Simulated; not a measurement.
# Phonon branches of Pb

Lead (Pb) in the cubic space group Fm3̄m; a = 4.888 Å. Frequencies computed with LDA by density-functional perturbation theory on 4 × 4 × 4 wavevectors (a plane-wave cutoff of 653 eV and 12 × 12 × 12 k-points), at the computed lattice constants. The density of states is smoothed a little.

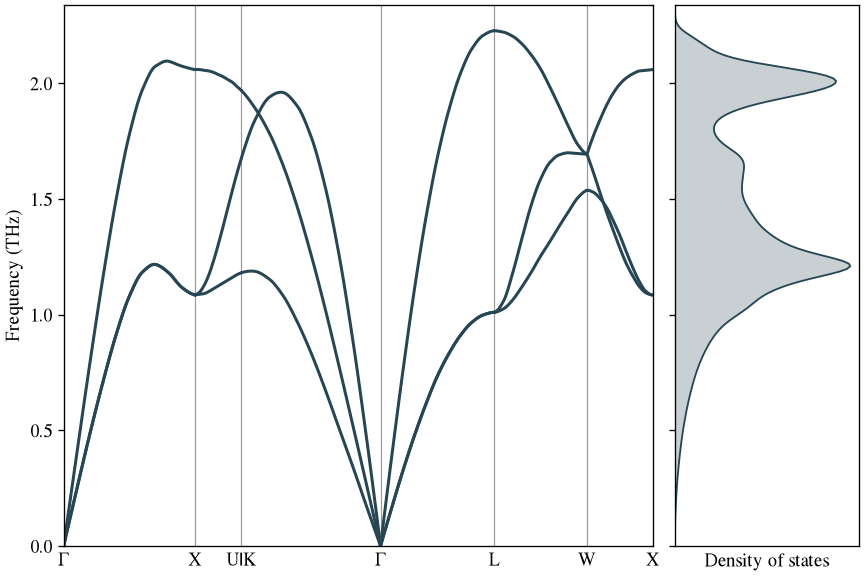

There is one atom in the primitive cell, so all three branches are acoustic. The highest frequency on these lines is 2.23 THz, at L. Half of the modes lie below 1.41 THz. The slopes of the acoustic branches next to Γ give speeds of sound towards X of 1.2 km/s for the two transverse waves and 1.9 km/s for the longitudinal one. Along Γ–X, for example, the two lowest branches coincide: they are the transverse acoustic pair, which reaches 1.09 THz at X. At 300 K the thermal energy kT corresponds to 6.25 THz; the harmonic heat capacity then reaches 100 % of the classical 3R per mole of atoms.

Measured cost: 93 s on 2 threads of Arm Neoverse V2, shared host (DFPT phonons, LDA, Pb, 1 atom, k-mesh 12×12×12, cutoff 653.1 eV, q-mesh 4×4×4).
